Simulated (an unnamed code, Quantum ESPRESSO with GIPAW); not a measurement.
## Geometry and NMR shieldings of NaOH

Aim: relax the atoms of NaOH and see how far that moves its NMR shieldings.

The geometry is computed with Quantum ESPRESSO with GIPAW 8.0dev (patched build); DFT, PBE, plane-wave PAW (pslibrary 1.0.0 recipes), relaxation.

### Step 1. The structure

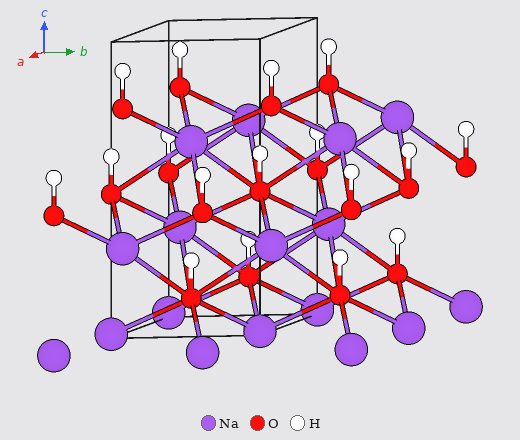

Start, viewed slightly off an axis; sodium purple, oxygen red, hydrogen white. 2×2×1 cells are drawn. This picture shows the conventional cell, with its axes. Bonds to atoms that aren't drawn are left out. Some periodic images of atoms are drawn too.

### Step 2. A first single point

This run solves the electrons self-consistently at fixed geometry.

The input, input.yaml:

```yaml
crystal:
  lattice:
    - [1.9056533842, 1.1002294943, 2.5405123348]
    - [-1.9056533842, 1.1002294943, 2.5405123348]
    - [0.0, -2.2004589887, 2.5405123348]
  atoms:
    - { symbol: Na, position: [0.01403, 0.01403, 0.01403] }
    - { symbol: O, position: [0.485869, 0.485869, 0.485869] }
    - { symbol: H, position: [0.613306, 0.613306, 0.613306] }
kpoints:
  mp_grid: { grid: [6, 6, 6] }
scf:
  occupations: { method: fermi_dirac, width: 0.02 }
hamiltonian:
  xc: pbe
output:
  forces: true
  stress: true
  efg:
    quadrupole_moments_barn: { Na: 0.104, O: -0.02558, H: 0.00285783 }
```

Command:

```console
$ dft run input.yaml --threads 2 --pin off --max-ram 4096MiB --backend cpu --events-out ev --progress --plain --runs-dir out
```

Numbers of over 12 decimals in the logs are rounded to 6 here.

The program printed:

```text
Engine: dft, aarch64-unknown-linux-gnu
Pseudopotentials: kind: paw
Pseudopotential: Na, paw, valence charge 9, recommended cutoff 420 eV (normal), Na.paw
Pseudopotential: O, paw, valence charge 6, recommended cutoff 420 eV (normal), O.paw
Pseudopotential: H, paw, valence charge 1, recommended cutoff 420 eV (normal), H.paw
Functional definition: PBE
  parameter kappa = 0.804
  parameter beta = 0.066725
  exchange = pbe_x(kappa = kappa, mu = beta*pi^2/3)
  correlation = pbe_c(beta = beta)
Crystal: 3 atoms, lattice volume = 31.959 Å³
Basis set: ecut = 420 eV, 633 PW (Γ), exchange–correlation on 48×48×48 points (8 copies of the dense FFT grid, shifted against one another)
Bands: 12, of which v1, the nominal top of the filled ones, is band 8 counted from 1 (7 counted from 0)
Symmetry: 6 space group operations
Space group: R3m (ITA 160), of the structure as read, at distance tolerance 3.2e-5 Å
k-points: 32 of 216 (time reversal used)
Non-local potential: Na, projectors of the file, l = 0: 3, l = 1: 2, l = 2: 1
Non-local potential: O, projectors of the file, l = 0: 2, l = 1: 2, l = 2: 1
Non-local potential: H, projectors of the file, l = 0: 2, l = 1: 1
PAW form: soft (Blöchl's): semilocal exchange-correlation on the pseudo side does not see the compensation charge
PAW one-centre angular grid: Na, 110 points (default); XC on 64 Gauss nodes
PAW one-centre angular grid: O, 110 points (default); XC on 64 Gauss nodes
PAW one-centre angular grid: H, 110 points (default); XC on 64 Gauss nodes
Initial density: superposition of atomic densities (neutral atoms: chi_scale 0, normalization atom), corrected by the library's trained network
Initial wavefunctions: pseudopotential atomic-orbital guess
Functional: x = pbe(κ = 0.804, μ = 0.219515), c = pbe(β = 0.066725)
SCF iter   1: F=—  HF=-2071.070993 eV  |F-HF|=—  |Δ(HF+E_count)|=         —  Δρ=2.47e-3  dr2=1.87e-3  ethr=1.77e-3  ⟨swp⟩=5.9  Hψ=2194  notcnv=0
preconditioner: auto → none  [insulator: Δε(μ)=3.312 eV  Ē_g=23.042 eV  σ=0.020 eV  W_gap=1.00  n_scr=6 (ndim 8)  ℏωp=24.6 eV  f_vac=0.057  D(μ)=0.00/eV (n_scr^D=0)  ε∞_Penn≈2.1]
SCF iter   2: F=—  HF=-2071.070952 eV  |F-HF|=—  |Δ(HF+E_count)|=   4.06e-5  Δρ=1.12e-3  dr2=3.45e-4  ethr=1.17e-5  ⟨swp⟩=2.4  Hψ=896  notcnv=0
SCF iter   3: F=—  HF=-2071.071114 eV  |F-HF|=—  |Δ(HF+E_count)|=   1.62e-4  Δρ=8.87e-4  dr2=2.07e-4  ethr=2.16e-6  ⟨swp⟩=2.0  Hψ=639  notcnv=0
SCF iter   4: F=—  HF=-2071.071077 eV  |F-HF|=—  |Δ(HF+E_count)|=   3.77e-5  Δρ=1.57e-4  dr2=3.77e-6  ethr=1.30e-6  ⟨swp⟩=2.0  Hψ=485  notcnv=0
SCF iter   5: F=—  HF=-2071.071068 eV  |F-HF|=—  |Δ(HF+E_count)|=   8.81e-6  Δρ=4.82e-5  dr2=2.98e-7  ethr=2.36e-8  ⟨swp⟩=2.8  Hψ=642  notcnv=0
SCF iter   6: F=-2071.071068 eV  HF=-2071.071068 eV  |F-HF|=1.03e-8  |Δ(HF+E_count)|=   4.02e-7  Δρ=9.31e-6  dr2=1.29e-8  ethr=6.25e-10  ⟨swp⟩=4.1  Hψ=1188  notcnv=0
SCF 1 converged in 6 iterations: F = -2071.071068 eV  dr2 = 1.29e-8
[...]
SCF converged after 6 iterations
Free energy (F): -2071.071068 eV
Harris-Foulkes:  -2071.071068 eV  (|F-HF|=1.03e-8)
Internal energy: -2071.071068 eV  (E = F + TS)
E sigma→0 (E₀):  -2071.071068 eV
Fermi energy:    3.434595 eV
--- Per-component energies (eV) ---
  E_band       = -242.514892
  E_kinetic    = 310.771327
  E_local      = -1614.709157  (includes V_loc(G=0)·N_el)
  E_nonlocal   = 164.951335
  E_hartree    = 564.719729
  E_xc         = -122.572616
  E_vxc        = -156.836965  (∫ρ·V_xc dr)
  E_paw        = -421.769812  (= ΣΔE_a)
  E_vpaw       = -76.134294  (= ΣTr[D̂ρ^β])
  E_aug_tail   = 0.001100  (compensation charges beyond the density's cutoff)
  E_ewald      = -952.462975
  E_smearing   = -0.000000  (= −TS)
  E_closure    = -0.000000  (closes the sum)
  Σ components = -2071.071068   (vs F -2071.071068, Δ=0.00e0)
--- Forces (eV/Å), atoms counted from 1 ---
  atom   1  Na    -0.00000000    -0.00000000     0.07149708
  atom   2  O      0.00000000     0.00000000    -0.02783461
  atom   3  H      0.00000000     0.00000000    -0.04372276
  max |Σ_I F_I| component: 6.03e-5 eV/Å
--- Stress (GPa, compression-positive) ---
       -0.645153      -0.000000       0.000000
       -0.000000      -0.645153      -0.000000
        0.000000      -0.000000      -0.495834
  P = ⅓ Tr σ = -0.5954 GPa (-5.954 kbar)
--- PAW observables at the nuclei: V_zz in 10²¹ V/m², potentials from the cell's mean, atoms counted from 1 ---
  atom   1  Na V_zz =    +0.427007   η = 0.0000   by run symmetry: allowed   C_q = +1.0738 MHz
            electrostatic potential = -975.257921 V   contact ρ = none
  atom   2  O  V_zz =   +14.008091   η = 0.0000   by run symmetry: allowed   C_q = -8.6643 MHz
            electrostatic potential = -617.819157 V   contact ρ = none
  atom   3  H  V_zz =    +4.402193   η = 0.0000   by run symmetry: allowed   C_q = +0.3042 MHz
            electrostatic potential = -35.621256 V   contact ρ = none
```

Elapsed: 1.5 s, on 2 threads of Arm Neoverse N1, shared host; peak memory 0.28 GiB.

| Quantity | Value |
| --- | --- |
| free energy | -2071.0711 eV |
| Fermi energy | 3.435 eV |
| gap by band count | 3.312 eV |
| electrons | 16 |
| symmetry operations | 6 |
| pressure | -0.5954 GPa |

The run ends at a pressure of -0.60 GPa, with forces up to 0.071 eV/Å.

### Step 3. Relaxation

The atoms that the input leaves free are moved downhill until their forces fall under the threshold; the cell stays fixed.

The input, relax.in:

```
&control
  calculation = 'relax'
  prefix = 'x'
  outdir = './tmp/'
  pseudo_dir = './'
  nstep = 50
  forc_conv_thr = 6.0d-04
  etot_conv_thr = 1.0d-05
/
&system
  ibrav = 0
  nat = 3
  ntyp = 3
  ecutwfc = 65
  ecutrho = 450
  nbnd = 8
/
&electrons
  conv_thr = 1.0d-08
  mixing_beta = 0.7
  electron_maxstep = 100
/
&ions
/
ATOMIC_SPECIES
  Na 22.990 Na.pbe-spn-kjpaw_psl.1.0.0-gipaw.UPF
  O 15.999 O.pbe-n-kjpaw_psl.1.0.0-gipaw.UPF
  H 1.008 H.pbe-kjpaw_psl.1.0.0-gipaw.UPF
CELL_PARAMETERS angstrom
  1.90565338 1.10022949 2.54051233
  -1.90565338 1.10022949 2.54051233
  0.00000000 -2.20045899 2.54051233
ATOMIC_POSITIONS crystal
  Na 0.01403000 0.01403000 0.01403000
  O 0.48586900 0.48586900 0.48586900
  H 0.61330600 0.61330600 0.61330600
K_POINTS automatic
  5 5 5 0 0 0
```

Command:

```console
$ mpirun -np 2 pw.x -nk 2 -in relax.in > relax.out
```

The program printed:

```text
using ibrav=0 with symmetry is DISCOURAGED, use correct ibrav instead

     bravais-lattice index     =            0
     lattice parameter (alat)  =       6.3513  a.u.
     unit-cell volume          =     215.6733 (a.u.)^3
     number of atoms/cell      =            3
     number of atomic types    =            3
     number of electrons       =        16.00
     number of Kohn-Sham states=            8
     kinetic-energy cutoff     =      65.0000  Ry
     charge density cutoff     =     450.0000  Ry
     scf convergence threshold =      1.0E-08
     mixing beta               =       0.7000
     number of iterations used =            8  plain     mixing
     energy convergence thresh.=      1.0E-05
     force convergence thresh. =      6.0E-04
     Exchange-correlation= SLA-PW-PBX-PBC
                           (   1   4   3   4   0   0   0)
     nstep                     =           50

     celldm(1)=   6.351342  celldm(2)=   0.000000  celldm(3)=   0.000000
     celldm(4)=   0.000000  celldm(5)=   0.000000  celldm(6)=   0.000000

     crystal axes: (cart. coord. in units of alat)
               a(1) = (   0.566992   0.327353   0.755883 )
               a(2) = (  -0.566992   0.327353   0.755883 )
               a(3) = (   0.000000  -0.654707   0.755883 )

     reciprocal axes: (cart. coord. in units 2 pi/alat)
               b(1) = (  0.881846  0.509134  0.440985 )
               b(2) = ( -0.881846  0.509134  0.440985 )
               b(3) = (  0.000000 -1.018268  0.440985 )

     PseudoPot. # 1 for Na read from file:
     ./Na.pbe-spn-kjpaw_psl.1.0.0-gipaw.UPF

     PseudoPot. # 2 for O  read from file:
     ./O.pbe-n-kjpaw_psl.1.0.0-gipaw.UPF

     PseudoPot. # 3 for H  read from file:
     ./H.pbe-kjpaw_psl.1.0.0-gipaw.UPF

     atomic species   valence    mass     pseudopotential
     Na                9.00    22.99000     Na( 1.00)
     O                 6.00    15.99900     O ( 1.00)
     H                 1.00     1.00800     H ( 1.00)

      6 Sym. Ops. (no inversion) found

   Cartesian axes

     site n.     atom                  positions (alat units)
         1        Na     tau(   1) = (  -0.0000000  -0.0000000   0.0318151  )
         2        O      tau(   2) = (  -0.0000000  -0.0000000   1.1017806  )
         3        H      tau(   3) = (   0.0000000  -0.0000000   1.3907631  )

     number of k points=    19
                       cart. coord. in units 2pi/alat
        k(    1) = (   0.0000000   0.0000000   0.0000000), wk =   0.0160000
        k(    2) = (  -0.0000000  -0.2036536   0.0881970), wk =   0.0960000
        k(    3) = (  -0.0000000  -0.4073072   0.1763941), wk =   0.0960000
        k(    4) = (  -0.1763692  -0.1018268   0.1763941), wk =   0.0960000
        k(    5) = (  -0.1763692  -0.3054804   0.2645911), wk =   0.1920000
        k(    6) = (  -0.1763692   0.5091340  -0.0881970), wk =   0.1920000
        k(    7) = (  -0.1763692   0.3054804   0.0000000), wk =   0.0960000
        k(    8) = (  -0.3527384  -0.2036536   0.3527882), wk =   0.0960000
        k(    9) = (  -0.3527384   0.6109608   0.0000000), wk =   0.0960000
        k(   10) = (   0.0000000   0.0000000   0.2645911), wk =   0.0320000
[...]
k(   15) = (  -0.1763692   0.7127876   0.0881971), wk =   0.1920000
        k(   16) = (  -0.1763692   0.5091340   0.1763941), wk =   0.1920000
        k(   17) = (   0.5291076   0.3054804  -0.2645911), wk =   0.0960000
        k(   18) = (   0.0000000   0.0000000   0.5291823), wk =   0.0320000
        k(   19) = (  -0.0000000   0.8146144   0.1763941), wk =   0.0960000

     Dense  grid:    34875 G-vectors     FFT dimensions: (  45,  45,  45)

     Smooth grid:    15373 G-vectors     FFT dimensions: (  36,  36,  36)

     Initial potential from superposition of free atoms

     starting charge      15.9937, renormalised to      16.0000
     Starting wfcs are   10 randomized atomic wfcs

     Self-consistent Calculation

     iteration #  1     ecut=    65.00 Ry     beta= 0.70
     Davidson diagonalization with overlap
     ethr =  1.00E-02,  avg # of iterations =  2.0

     total energy              =    -151.88009244 Ry
     estimated scf accuracy    <       0.58071134 Ry

     iteration #  2     ecut=    65.00 Ry     beta= 0.70
     Davidson diagonalization with overlap
     ethr =  3.63E-03,  avg # of iterations =  5.6

     total energy              =    -152.10997042 Ry
     estimated scf accuracy    <       0.68901639 Ry

     iteration #  3     ecut=    65.00 Ry     beta= 0.70
     Davidson diagonalization with overlap
     ethr =  3.63E-03,  avg # of iterations =  2.0

     total energy              =    -152.04081449 Ry
     estimated scf accuracy    <       0.17034020 Ry

     iteration #  4     ecut=    65.00 Ry     beta= 0.70
     Davidson diagonalization with overlap
     ethr =  1.06E-03,  avg # of iterations =  5.7

     total energy              =    -152.19683723 Ry
     estimated scf accuracy    <       0.34802841 Ry

     iteration #  5     ecut=    65.00 Ry     beta= 0.70
     Davidson diagonalization with overlap
     ethr =  1.06E-03,  avg # of iterations =  2.0

     total energy              =    -152.16672020 Ry
     estimated scf accuracy    <       0.12282709 Ry

     iteration #  6     ecut=    65.00 Ry     beta= 0.70
[...]
new trust radius        =       0.0382924167 bohr
     new conv_thr            =       0.0000000003 Ry

ATOMIC_POSITIONS (crystal)
[...]
XML data file
     NEW-OLD atomic charge density approx. for the potential

     Self-consistent Calculation

[...]
End of self-consistent calculation
     [one-electron energies left out]

!    total energy              =    -152.21561233 Ry
     total all-electron energy =      -476.680927 Ry
[...]
The total energy is the sum of the following terms:
     one-electron contribution =     -83.60936486 Ry
     hartree contribution      =      49.09289685 Ry
     xc contribution           =     -23.01550277 Ry
     ewald contribution        =     -69.93999449 Ry
     one-center paw contrib.   =     -24.74364707 Ry

     convergence has been achieved in   8 iterations

     Forces acting on atoms (cartesian axes, Ry/au):

[...]
Total force =     0.001834     Total SCF correction =     0.000014
     Energy error            =      5.1E-05 Ry
     Gradient error          =      1.5E-03 Ry/Bohr

     number of scf cycles    =  10
     number of bfgs steps    =   9

     energy             old  =    -152.2155612653 Ry
     energy             new  =    -152.2156123306 Ry

     CASE: energy            _new < energy            _old

     new trust radius        =       0.0292488187 bohr
     new conv_thr            =       0.0000000002 Ry

ATOMIC_POSITIONS (crystal)
[...]
XML data file
     NEW-OLD atomic charge density approx. for the potential

     Self-consistent Calculation

[...]
End of self-consistent calculation
     [one-electron energies left out]

!    total energy              =    -152.21562515 Ry
     total all-electron energy =      -476.680940 Ry
[...]
The total energy is the sum of the following terms:
     one-electron contribution =     -83.65877060 Ry
     hartree contribution      =      49.12179909 Ry
     xc contribution           =     -23.01648869 Ry
     ewald contribution        =     -69.91844326 Ry
     one-center paw contrib.   =     -24.74372169 Ry

     convergence has been achieved in   8 iterations

     Forces acting on atoms (cartesian axes, Ry/au):

[...]
atom    2 type  2   force =    -0.00000000   -0.00000000   -0.00075423
     atom    3 type  3   force =    -0.00000000    0.00000000    0.00072636

     Total force =     0.001047     Total SCF correction =     0.000020
     Energy error            =      1.3E-05 Ry
     Gradient error          =      7.5E-04 Ry/Bohr

     number of scf cycles    =  11
     number of bfgs steps    =  10

     energy             old  =    -152.2156123306 Ry
     energy             new  =    -152.2156251520 Ry

     CASE: energy            _new < energy            _old

     new trust radius        =       0.0015906773 bohr
     new conv_thr            =       0.0000000001 Ry

ATOMIC_POSITIONS (crystal)
[...]
O                0.4808115498        0.4808115498        0.4808115498
H                0.6083169930        0.6083169930        0.6083169930

     XML data file
     NEW-OLD atomic charge density approx. for the potential

     Self-consistent Calculation

[...]
Threshold (ethr) on eigenvalues was too large:
     Diagonalizing with lowered threshold

[...]
total energy              =    -152.21562533 Ry
[...]
iteration #  2     ecut=    65.00 Ry     beta= 0.70
     Davidson diagonalization with overlap
     ethr =  1.04E-09,  avg # of iterations =  2.0

     total energy              =    -152.21562534 Ry
     estimated scf accuracy    <          7.8E-09 Ry

     iteration #  3     ecut=    65.00 Ry     beta= 0.70
     Davidson diagonalization with overlap
     ethr =  4.88E-11,  avg # of iterations =  5.8

     total energy              =    -152.21562535 Ry
     estimated scf accuracy    <          3.8E-09 Ry

     iteration #  4     ecut=    65.00 Ry     beta= 0.70
     Davidson diagonalization with overlap
     ethr =  2.35E-11,  avg # of iterations =  2.5

     total energy              =    -152.21562535 Ry
     estimated scf accuracy    <          1.4E-10 Ry

     iteration #  5     ecut=    65.00 Ry     beta= 0.70
     Davidson diagonalization with overlap
     ethr =  9.03E-13,  avg # of iterations = 11.4

     total energy              =    -152.21562536 Ry
     estimated scf accuracy    <          2.7E-10 Ry

     iteration #  6     ecut=    65.00 Ry     beta= 0.70
     Davidson diagonalization with overlap
     ethr =  9.03E-13,  avg # of iterations =  4.7

     End of self-consistent calculation
     [one-electron energies left out]

!    total energy              =    -152.21562536 Ry
     total all-electron energy =      -476.680940 Ry
     estimated scf accuracy    <          2.7E-11 Ry

     The total energy is the sum of the following terms:
     one-electron contribution =     -83.66041776 Ry
     hartree contribution      =      49.12290418 Ry
     xc contribution           =     -23.01640516 Ry
     ewald contribution        =     -69.91797793 Ry
     one-center paw contrib.   =     -24.74372869 Ry

     convergence has been achieved in   6 iterations

     Forces acting on atoms (cartesian axes, Ry/au):

     atom    1 type  1   force =    -0.00000000    0.00000000    0.00000254
     atom    2 type  2   force =     0.00000000    0.00000000   -0.00043874
     atom    3 type  3   force =    -0.00000000    0.00000000    0.00043619

     Total force =     0.000619     Total SCF correction =     0.000018
     Energy error            =      2.0E-07 Ry
     Gradient error          =      4.4E-04 Ry/Bohr

     bfgs converged in  12 scf cycles and  11 bfgs steps
     (criteria: energy <  1.0E-05 Ry, force <  6.0E-04 Ry/Bohr)

     End of BFGS Geometry Optimization

     Final energy             =    -152.2156253553 Ry

     File ./tmp/x.bfgs deleted, as requested
Begin final coordinates

ATOMIC_POSITIONS (crystal)
Na               0.0240764572        0.0240764572        0.0240764572
O                0.4808115498        0.4808115498        0.4808115498
H                0.6083169930        0.6083169930        0.6083169930
End final coordinates

     XML data file, charge density, pseudopotentials, collected wavefunctions

   JOB DONE.
```

(Part 1 of 2 ends here.)

[Banner, clock, file and message-heading lines were taken out of the pw.x and gipaw.x logs.]

[Logs are printed without paths, hosts, clocks, repeated set-up lines and the standing remarks that a program may print on its own settings, such as how far it seeks lower states.]

[Hosts, paths, dates, database ids (printed as entryN), source tags and the programs' standing remarks are cut or masked in the printed files.]
